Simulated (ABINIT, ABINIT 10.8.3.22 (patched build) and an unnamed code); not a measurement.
## TlBr (Pm-3m): Bethe-Salpeter spectra with ABINIT

Aim: the absorption spectrum of TlBr (Pm-3m) with electron-hole interaction, and what each part of the kernel does.

Calculated with ABINIT 10.8.3.22 (patched build) and the unnamed code; PBE and many-body steps on it, plane waves.

### 1. Starting point

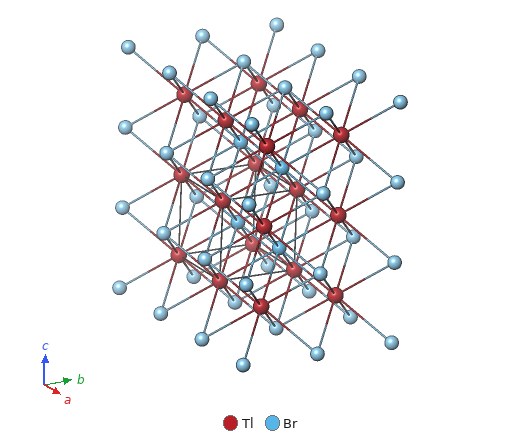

The starting structure, seen slightly off an axis (thallium red, bromine blue). 2×1×2 cells are drawn. Some periodic images of atoms are drawn too.

The cell and positions come from the Crystallography Open Database and are kept as given unless a step says otherwise. Spin-orbit coupling is left out unless a step names it.

### 2. Empty states on the mesh, 2×2×2 mesh, 44 bands

This step: ABINIT 10.8.3.22 (patched build); DFT, PBE, plane waves, norm-conserving pseudopotentials.

The sums over transitions need many empty states on a uniform mesh; this step solves for them.

run.abi

```
acell 3*1.0 Angstrom
rprim 
  3.980000000000 0.000000000000 0.000000000000
  0.000000000000 3.980000000000 0.000000000000
  0.000000000000 0.000000000000 3.980000000000
ntypat 2
znucl 81 35
natom 2
typat 1 2
xred 
  0.000000000000 0.000000000000 0.000000000000
  0.500000000000 0.500000000000 0.500000000000
pp_dirpath "pseudos"
pseudos "Tl.upf, Br.upf"
ecut 27
ngkpt 2 2 2
nshiftk 1
shiftk 0 0 0
kptopt 1
chksymbreak 0
iscf -2
irdden 1
istwfk *1
nband 44
nbdbuf 4
tolwfr 1e-09
nstep 60
prtvol 0
indata_prefix "in"
outdata_prefix "out"
tmpdata_prefix "tmp"
```

Started as:

```bash
$ abinit run.abi > log
```

Numbers of over 12 decimals in the logs are rounded to 6 here.

Output:

```text
.Version 10.8.3.22 of ABINIT. v10.8.2 released Aug 2026.

 Symmetries : space group Pm -3 m (#221); Bravais cP (primitive cubic)
[... echo of the input left out ...]
== DATASET  1 ==================================================================
-   mpi_nproc: 1, omp_nthreads: -1 (-1 if OMP is not activated)

--- !DatasetInfo
iteration_state: {dtset: 1, }
dimensions: {natom: 2, nkpt: 4, mband: 44, nsppol: 1, nspinor: 1, nspden: 1, mpw: 2897, }
cutoff_energies: {ecut:  27.0, pawecutdg:  -1.0, }
[...]
0.83858    0.83858    0.83858    0.86891    0.95876    0.95876    0.95876    1.02424
   1.15468    1.15468    1.20155    1.20155    1.20155    1.35438    1.37017    1.37017
   1.37017    1.38484    1.38484    1.38484
 prteigrs : prtvol=0 or 1, do not print more k-points.

== END DATASET(S) ==============================================================
================================================================================

 -outvars: echo values of variables after computation  --------
            nband          44
             nkpt           4
          spgroup         221
 [... the other variables as echoed above ...]

 Calculation completed.
```

It took 8.5 s on 1 MPI rank of Arm Neoverse V2, shared host; peak memory 0.07 GiB.

Numbers from this step:

```
gap                                                           : 1.863 eV
k of the valence top                                          : 0.5, 0, 0
k of the conduction bottom                                    : 0.5, 0, 0
least direct gap                                              : 1.863 eV
k points computed                                             : 4
lowest point of the top converged band, above the valence top : 30.63 eV
```

On this mesh the gap is 1.863 eV.

The density comes from a self-consistent run that is not shown.

### 3. Screening, 2×2×2 mesh, 40 bands, screening to 98 eV

The RPA dielectric matrix is built and inverted for each q.

This step: RPA screening on PBE, plane waves, norm-conserving pseudopotentials.

run.abi, as its differences from that of step 2:

```diff
@@ -20,10 +20,11 @@
 chksymbreak 0
-iscf -2
-irdden 1
 istwfk *1
-nband 44
-nbdbuf 4
-tolwfr 1e-09
-nstep 60
-prtvol 0
+occopt 1
+irdwfk 1
+optdriver 3
+nband 40
+ecuteps 3.6
+inclvkb 2
+awtr 1
+symchi 1
 indata_prefix "in"
```

Started as:

```bash
$ abinit run.abi > log
```

Output:

```text
.Version 10.8.3.22 of ABINIT. v10.8.2 released Aug 2026.

 Symmetries : space group Pm -3 m (#221); Bravais cP (primitive cubic)
[... echo of the input left out ...]
== DATASET  1 ==================================================================
-   mpi_nproc: 1, omp_nthreads: -1 (-1 if OMP is not activated)

--- !DatasetInfo
iteration_state: {dtset: 1, }
dimensions: {natom: 2, nkpt: 4, mband: 40, nsppol: 1, nspinor: 1, nspden: 1, mpw: 2897, }
cutoff_energies: {ecut:  27.0, pawecutdg:  -1.0, }
[...]
--------------------------------------------------------------------------------
[... chi0 elements left out ...]
 For q-point:  0.000010 0.000020 0.000030
  dielectric constant =  15.9453
  dielectric constant without local fields =  18.1386

  Average fulfillment of the sum rule on Im[epsilon] for q-point    1 :     49.75  [%]
[... wings left out ...]
  q-point number  2        q = ( 0.500000, 0.000000, 0.000000) [r.l.u.]
--------------------------------------------------------------------------------
[... chi0 elements left out ...]
  Average fulfillment of the sum rule on Im[epsilon] for q-point    2 :     68.31  [%]

 [... 2 further q-points ...]
```

Run time: 3.4 s. Hardware: 1 MPI rank; peak memory 0.11 GiB.

Numbers from this step:

* ε∞ with local fields, on this mesh, along the program's q direction: 15.95
* the same without local fields: 18.14
* plasma frequency: 20.91 eV
* plane waves in the screening matrix: 147

Local fields lower ε∞ by 12 %. On a Γ-centred mesh this coarse the value itself is usually too large, while a short band sum pulls it down.

### 4. Self-energy, 2×2×2 mesh, 40 bands, screening to 98 eV

The self-energy is evaluated for the states that the input lists, and the levels follow from it, in one-shot runs by the linearised quasiparticle equation.

This step: G0W0 on PBE, plane waves, norm-conserving pseudopotentials.

run.abi, as its differences from that of step 3:

```diff
@@ -23,8 +23,17 @@
 irdwfk 1
-optdriver 3
+optdriver 4
 nband 40
+gwcalctyp 0
+ecutsigx 27
+symsigma 1
+nkptgw 2
+kptgw 
+  0.5000000000 0.0000000000 0.0000000000
+  0.0000000000 0.0000000000 0.0000000000
+bdgw 
+  8 13
+  8 12
 ecuteps 3.6
-inclvkb 2
-awtr 1
-symchi 1
+irdscr 1
+ppmodel 1
 indata_prefix "in"
```

Started as:

```bash
$ abinit run.abi > log
```

Output:

```text
.Version 10.8.3.22 of ABINIT. v10.8.2 released Aug 2026.

 Symmetries : space group Pm -3 m (#221); Bravais cP (primitive cubic)
[... echo of the input left out ...]
== DATASET  1 ==================================================================
-   mpi_nproc: 1, omp_nthreads: -1 (-1 if OMP is not activated)

--- !DatasetInfo
iteration_state: {dtset: 1, }
dimensions: {natom: 2, nkpt: 4, mband: 40, nsppol: 1, nspinor: 1, nspden: 1, mpw: 2897, }
cutoff_energies: {ecut:  27.0, pawecutdg:  -1.0, }
[...]
Band     E0 <VxcDFT>   SigX SigC(E0)      Z dSigC/dE  Sig(E)    E-E0       E
[...]
11   9.211  -7.982  -3.334  -3.852   0.813  -0.229  -7.334   0.647   9.858
       12   9.211  -7.982  -3.334  -3.852   0.813  -0.229  -7.334   0.647   9.858

== END DATASET(S) ==============================================================
================================================================================

 -outvars: echo values of variables after computation  --------
           etotal      0.0000000000E+00
            nband          40
             nkpt           4
          spgroup         221
 [... the other variables as echoed above ...]

 Calculation completed.
```

It took 3.9 s on 1 MPI rank; peak memory 0.12 GiB.

This step gave:

```yaml
g0w0_gap_on_the_points_computed: 2.270 eV
starting_gap_on_the_mesh: 1.863 eV
k_of_the_valence_top: 0.5, 0, 0
k_of_the_conduction_bottom: 0.5, 0, 0
least_direct_g0w0_gap_on_the_computed_points: 2.270 eV
```

The gap on the mesh goes from 1.86 eV to 2.27 eV, a correction of +0.41 eV.

The gap opens by 0.407 eV; the next steps shift the empty bands rigidly by 0.407 eV.

### 5. Excitons

Light makes an electron and a hole together. The Bethe-Salpeter equation adds their screened attraction and their exchange, in a window of bands around the gap.

This step: Bethe-Salpeter equation on PBE with a scissors shift, plane waves, norm-conserving pseudopotentials.

run.abi, as its differences from that of step 4:

```diff
@@ -23,17 +23,17 @@
 irdwfk 1
-optdriver 4
-nband 40
-gwcalctyp 0
-ecutsigx 27
-symsigma 1
-nkptgw 2
-kptgw 
-  0.5000000000 0.0000000000 0.0000000000
-  0.0000000000 0.0000000000 0.0000000000
-bdgw 
-  8 13
-  8 12
+optdriver 99
+bs_calctype 1
+mbpt_sciss 0.407 eV
+bs_loband 7
+nband 13
+bs_exchange_term 1
+bs_coulomb_term 11
+bs_coupling 0
+bs_algorithm 1
+bs_freq_mesh 0 8 0.05 eV
+zcut 0.15 eV
 ecuteps 3.6
+ecutwfn 13.5
+inclvkb 2
 irdscr 1
-ppmodel 1
 indata_prefix "in"
```

Started as:

```bash
$ abinit run.abi > log
```

Output:

```text
.Version 10.8.3.22 of ABINIT. v10.8.2 released Aug 2026.

 Symmetries : space group Pm -3 m (#221); Bravais cP (primitive cubic)
[... echo of the input left out ...]
== DATASET  1 ==================================================================
-   mpi_nproc: 1, omp_nthreads: -1 (-1 if OMP is not activated)

--- !DatasetInfo
iteration_state: {dtset: 1, }
dimensions: {natom: 2, nkpt: 4, mband: 13, nsppol: 1, nspinor: 1, nspden: 1, mpw: 1024, }
cutoff_energies: {ecut:  13.5, pawecutdg:  -1.0, }
electrons: {nelect:   2.00000000E+01, charge:   0.00000000E+00, occopt:   1.00000000E+00, tsmear:   1.00000000E-02, }

 Exciton: Calculation of dielectric properties by solving the Bethe-Salpeter equation
 in frequency domain and reciprocal space on a transitions basis set.
 Based on a program developed by L. Reining, V. Olevano, F. Sottile,
 S. Albrecht, and G. Onida. Incorporated in ABINIT by M. Giantomassi.

.Using double precision arithmetic ; gwpc =  8

[... cell and pseudopotentials left out ...]
--------------------------------------------------------------------------------

 ==== K-mesh for the wavefunctions ====
 Number of points in the irreducible wedge :     4
[... list of points left out ...]
 Together with 48 symmetry operations and time-reversal symmetry
 yields     8 points in the full Brillouin Zone.

 ==== Q-mesh for the screening function ====
 Number of points in the irreducible wedge :     4
[... list of points left out ...]
 Together with 48 symmetry operations and time-reversal symmetry
 yields     8 points in the full Brillouin Zone.

 vcoul_init : cutoff-mode = AUXILIARY_FUNCTION
 q-points for optical limit:   1
     1)      0.000010    0.000020    0.000030
 setmesh: FFT mesh size selected  =    20x   20x   20
          total number of points  =         8000

 ==== Fundamental parameters for the solution of the Bethe-Salpeter equation: ====
 Algorithm: Direct diagonalization.
 Dimension of the v, W matrices,  npweps  = 147
 Cutoff for the wavefunctions,    npwwfn  = 1021
 Number of k-points in the IBZ,   nkibz   = 4
 Highest empty band included,     nband   = 13
 === Spin UP ===
 Number of resonant transitions          96
 Lowest occupied state                   7
 Highest occupied state                  10
 Lowest unoccupied state                 11
 Highest unoccupied state                13
 Minimum frequency [eV]           Emin    =   0.00
 Maximum frequency [eV]           Emax    =   8.00
 Frequency step [eV]              dE      =   0.05
 Lorentzian broadening [eV]       eta     =   0.15
 RPA L0 with KS energies and KS wavefunctions
 Scissors operator energy [eV] =          0.41
 Local fields effects (v term) included
 Excitonic effects (W term) included
 Full W_GG' included
 W is read from an external SCR file
 Resonant-only calculation (Hermitian case)

 Calculating epsilon_Macro(q-->0,w), along the following directions:
 q = (  1.197022  0.000000  0.000000) [r.l.u.]
 q = (  0.000000  1.197022  0.000000) [r.l.u.]
 q = (  0.000000  0.000000  1.197022) [r.l.u.]
 q = (  1.197022  0.000000  0.000000) [r.l.u.]
 q = (  0.000000  1.197022  0.000000) [r.l.u.]
 q = (  0.000000  0.000000  1.197022) [r.l.u.]
 Number of electrons calculated from density =   19.9683; Expected =   20.0000
 average of density, n =  0.046935
 r_s =    1.7198
 omega_plasma =   20.8979 [eV]

. Writing resonant excitonic Hamiltonian on file out_BSR; file size=   0.00 [Gb].
 Direct diagonalization of the resonant excitonic Hamiltonian, Matrix size= 96
. Using LAPACK sequential version.
 Excitonic eigenvalues in eV up to n=   32
   2.11266   2.11296   2.11299   2.76203   2.76229   2.76232   2.93270   2.93271
   2.93280   4.25205   4.25205   4.25206   4.25761   4.27202   4.27203   4.31374
   4.31480   4.31481   5.26562   5.26786   5.26786   5.72017   5.72105   5.72251
   5.77036   5.77043   5.77262   5.96491   5.96497   5.96517   6.03035   6.03063

 First excitonic eigenvalue=    2.11 [eV]
 Last  excitonic eigenvalue=   12.38 [eV]

 GW  direct gap       2.27  0.00 [eV]
 EXC direct gap       2.11  0.00 [eV]
 EXC binding energy   0.16  0.00 [eV]

 Excitonic eigenvalues up to the GW energy gap [eV]
  1 (  2.11  0.00)
  2 (  2.11  0.00)
  3 (  2.11  0.00)

 Macroscopic dielectric function:
 omega [eV] <KS_RPA_nlf>  <GW_RPA_nlf>  <BSE>
   0.0000  16.9364   0.0000  14.7502   0.0000  16.8849   0.0000
   0.0500  16.9434   0.0425  14.7543   0.0252  16.8912   0.0385
   0.1000  16.9642   0.0853  14.7668   0.0506  16.9101   0.0772
   0.1500  16.9991   0.1286  14.7876   0.0762  16.9418   0.1163
   0.2000  17.0482   0.1729  14.8169   0.1022  16.9864   0.1562
   0.2500  17.1120   0.2184  14.8548   0.1286  17.0441   0.1969
   0.3000  17.1908   0.2656  14.9015   0.1557  17.1154   0.2389
   0.3500  17.2852   0.3146  14.9572   0.1835  17.2006   0.2823
   0.4000  17.3959   0.3661  15.0221   0.2122  17.3002   0.3275
   0.4500  17.5238   0.4205  15.0966   0.2420  17.4149   0.3748

 Writing KS-RPA macroscopic dielectric function without local fields to file: out_RPA_NLF_MDF
 Writing GW-RPA macroscopic dielectric function without local fields to file: out_GW_NLF_MDF
 Writing EXC Macroscopic dielectric function to file: out_EXC_MDF

== END DATASET(S) ==============================================================
================================================================================

 -outvars: echo values of variables after computation  --------
           etotal      0.0000000000E+00
            nband          13
             nkpt           4
          spgroup         221
 [... the other variables as echoed above ...]

 Calculation completed.
```

Wall time 2.1 s (1 MPI rank); peak memory 0.07 GiB.

This step gave:

- direct gap of the transition levels: 2.270 eV
- transitions in the window: 96
- first strong exciton (over a fiftieth of the strongest listed): 2.113 eV
- lowest state: 2.113 eV
- binding of the lowest state below the direct gap: 0.1573 eV
- Coulomb term of one mesh cell: 0.3222 eV

The binding is 0.49 times the screened Coulomb term of one mesh cell (0.32 eV), so it is not shown settled.

The lowest state lies at 2.113 eV, 0.157 eV under the direct gap.

Lines within 3 meV are set at the lowest of them, and the highest group, which the list may cut short, is left out; lines within 3 meV are set at the lowest of them, and the highest group, which the list may cut short, is left out. Exciton lines, with heights relative to the strongest:

| position (eV) | lines merged | oscillator strength, relative |
| --- | --- | --- |
| 2.113 | 3 | 100 |
| 2.762 | 3 | 64 |
| 2.933 | 3 | 0.0 |
| 4.252 | 3 | 0.0 |
| 4.258 | 1 | 0.0 |

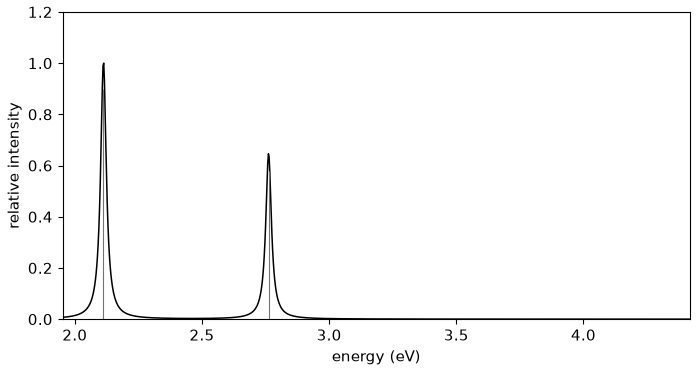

The exciton spectrum, broadened with Lorentzians of width 0.027 eV; bars mark the lines.

The ε₂ has structure finer than the step of the table below, so its rows give means over 0.25 eV, whole bins alone (the curve runs from 0 to 7.95 eV). Peaks (eV: height): BSE 2.100: 61.6, 2.750: 41.8, 4.300: 20.2, 5.950: 15.9; no electron-hole interaction 2.250: 42.3, 3.050: 50.3, 4.450: 19.7, 5.300: 12.1, 6.200: 19.5; Kohn-Sham, no shift 1.850: 42.7, 2.650: 50.8, 4.050: 19.9, 4.900: 12.2, 5.750: 19.4.

Mean over the three Cartesian directions of q; broadening 0.15 eV; transition window only. Limits: finite bands, cutoff and mesh; exchange with frozen shells missing; no spin-orbit coupling; coarse k mesh; exciton not shown settled in the k mesh. The ε₂ by photon energy; means over each step:

| photon energy (eV) | BSE | no electron-hole interaction | Kohn-Sham, no shift |
| --- | --- | --- | --- |
| 0.25 | 0.198 | 0.129 | 0.220 |
| 0.50 | 0.428 | 0.275 | 0.483 |
| 0.75 | 0.735 | 0.459 | 0.857 |
| 1.00 | 1.21 | 0.720 | 1.50 |
| 1.25 | 2.07 | 1.14 | 2.90 |
| 1.50 | 4.02 | 1.95 | 7.43 |
| 1.75 | 10.5 | 3.98 | 28.1 |
| 2.00 | 40.4 | 12.1 | 26.6 |
| 2.25 | 38.2 | 35.3 | 12.3 |
| 2.50 | 19.6 | 17.7 | 27.7 |
| 2.75 | 35.0 | 14.1 | 36.5 |
| 3.00 | 14.6 | 39.0 | 10.2 |
| 3.25 | 5.02 | 24.1 | 4.38 |
| 3.50 | 3.00 | 6.93 | 3.38 |
| 3.75 | 2.84 | 3.74 | 5.38 |
| 4.00 | 5.18 | 3.64 | 15.5 |
| 4.25 | 15.7 | 8.16 | 9.73 |
| 4.50 | 9.71 | 16.4 | 4.28 |
| 4.75 | 3.57 | 6.31 | 7.34 |
| 5.00 | 3.97 | 4.48 | 8.95 |
| 5.25 | 8.41 | 9.70 | 4.04 |
| 5.50 | 5.00 | 6.38 | 6.22 |
| 5.75 | 6.99 | 4.02 | 16.2 |
| 6.00 | 12.9 | 9.80 | 7.56 |
| 6.25 | 4.46 | 15.1 | 3.48 |
| 6.50 | 2.20 | 4.90 | 5.78 |
| 6.75 | 3.40 | 3.83 | 3.76 |
| 7.00 | 2.67 | 6.05 | 1.63 |
| 7.25 | 1.23 | 2.49 | 2.19 |
| 7.50 | 1.66 | 1.59 | 2.37 |
| 7.75 | 2.78 | 2.68 | 1.22 |

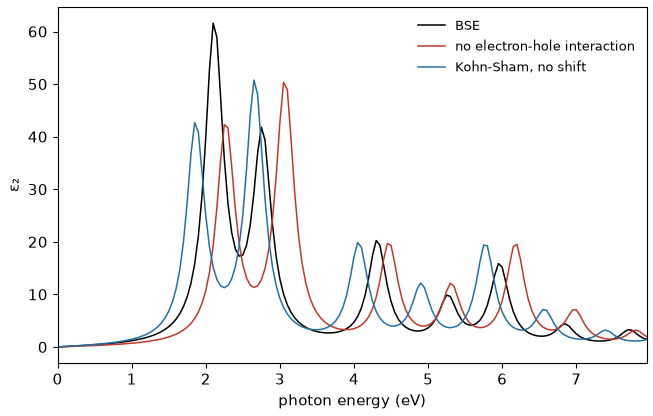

ε₂, plotted against photon energy.

### 6. Triplet (no exchange term)

run.abi, as its differences from that of step 5:

```diff
@@ -28,3 +28,3 @@
 nband 13
-bs_exchange_term 1
+bs_exchange_term 0
 bs_coulomb_term 11
@@ -32,3 +32,3 @@
 bs_algorithm 1
-bs_freq_mesh 0 8 0.05 eV
+bs_freq_mesh 0 6 0.05 eV
 zcut 0.15 eV
```

Started as:

```bash
$ abinit run.abi > log
```

Output:

```text
.Version 10.8.3.22 of ABINIT. v10.8.2 released Aug 2026.

 Symmetries : space group Pm -3 m (#221); Bravais cP (primitive cubic)
[... echo of the input left out ...]
== DATASET  1 ==================================================================
-   mpi_nproc: 1, omp_nthreads: -1 (-1 if OMP is not activated)

--- !DatasetInfo
iteration_state: {dtset: 1, }
dimensions: {natom: 2, nkpt: 4, mband: 13, nsppol: 1, nspinor: 1, nspden: 1, mpw: 1024, }
cutoff_energies: {ecut:  13.5, pawecutdg:  -1.0, }
electrons: {nelect:   2.00000000E+01, charge:   0.00000000E+00, occopt:   1.00000000E+00, tsmear:   1.00000000E-02, }

 Exciton: Calculation of dielectric properties by solving the Bethe-Salpeter equation
 in frequency domain and reciprocal space on a transitions basis set.
 Based on a program developed by L. Reining, V. Olevano, F. Sottile,
 S. Albrecht, and G. Onida. Incorporated in ABINIT by M. Giantomassi.

.Using double precision arithmetic ; gwpc =  8

[... cell and pseudopotentials left out ...]
--------------------------------------------------------------------------------

 ==== K-mesh for the wavefunctions ====
 Number of points in the irreducible wedge :     4
[... list of points left out ...]
 Together with 48 symmetry operations and time-reversal symmetry
 yields     8 points in the full Brillouin Zone.

 ==== Q-mesh for the screening function ====
 Number of points in the irreducible wedge :     4
[... list of points left out ...]
 Together with 48 symmetry operations and time-reversal symmetry
 yields     8 points in the full Brillouin Zone.

 vcoul_init : cutoff-mode = AUXILIARY_FUNCTION
 q-points for optical limit:   1
     1)      0.000010    0.000020    0.000030
 setmesh: FFT mesh size selected  =    20x   20x   20
[...]
q = (  0.000000  0.000000  1.197022) [r.l.u.]
 Number of electrons calculated from density =   19.9683; Expected =   20.0000
 average of density, n =  0.046935
 r_s =    1.7198
 omega_plasma =   20.8979 [eV]

. Writing resonant excitonic Hamiltonian on file out_BSR; file size=   0.00 [Gb].
 Direct diagonalization of the resonant excitonic Hamiltonian, Matrix size= 96
. Using LAPACK sequential version.
 Excitonic eigenvalues in eV up to n=   32
   1.95258   1.95612   1.95617   2.68315   2.68336   2.68339   2.91924   2.91925
   2.91934   4.17574   4.17574   4.17577   4.20844   4.20844   4.20844   4.22157
   4.27202   4.27203   4.79309   4.80962   4.80967   5.63121   5.63319   5.63667
   5.76898   5.76909   5.77140   5.78592   5.79147   5.79153   6.01313   6.01340

 First excitonic eigenvalue=    1.95 [eV]
 Last  excitonic eigenvalue=   12.10 [eV]

 GW  direct gap       2.27  0.00 [eV]
 EXC direct gap       1.95  0.00 [eV]
 EXC binding energy   0.32  0.00 [eV]

 Excitonic eigenvalues up to the GW energy gap [eV]
  1 (  1.95  0.00)
  2 (  1.96  0.00)
  3 (  1.96  0.00)

 Macroscopic dielectric function:
 omega [eV] <KS_RPA_nlf>  <GW_RPA_nlf>  <BSE>
   0.0000  16.9364   0.0000  14.7502   0.0000  18.3270   0.0000
   0.0500  16.9434   0.0425  14.7543   0.0252  18.3350   0.0490
   0.1000  16.9642   0.0853  14.7668   0.0506  18.3590   0.0983
[...]
0.4000  17.3959   0.3661  15.0221   0.2122  18.8566   0.4214
   0.4500  17.5238   0.4205  15.0966   0.2420  19.0038   0.4837

 Writing KS-RPA macroscopic dielectric function without local fields to file: out_RPA_NLF_MDF
 Writing GW-RPA macroscopic dielectric function without local fields to file: out_GW_NLF_MDF
 Writing EXC Macroscopic dielectric function to file: out_EXC_MDF

== END DATASET(S) ==============================================================
================================================================================

 -outvars: echo values of variables after computation  --------
           etotal      0.0000000000E+00
            nband          13
             nkpt           4
          spgroup         221
 [... the other variables as echoed above ...]

 Calculation completed.
```

Wall time 2.1 s (1 MPI rank); peak memory 0.07 GiB.

The lowest triplet lies at 1.953 eV; without spin-orbit coupling triplets are dark, so no spectrum is read.

(Continued in part 2 of 3.)

[Paths, hosts, dates, memory and timing lines, banners, echoed tables and standing remarks are left out of the program output.]

[Logs are printed without paths, hosts, clocks, repeated set-up lines and the standing remarks that a program may print on its own settings, such as how far it seeks lower states.]

[Runs of the session that timed out or met a known fault of the program may be left out.]

[Hosts, paths, dates, database ids (printed as entryN), source tags and the programs' standing remarks are cut or masked in the printed files.]

[G0W0 gaps are taken among the corrected bands and points alone; a level outside them can change the order at an edge.]

[Where the unnamed code stands beside ABINIT at settings called matched, ABINIT's density can come from a denser mesh and the files from another edition; pairs whose starting gaps differed by over 0.03 eV were left out, so agreement reads better than it is.]
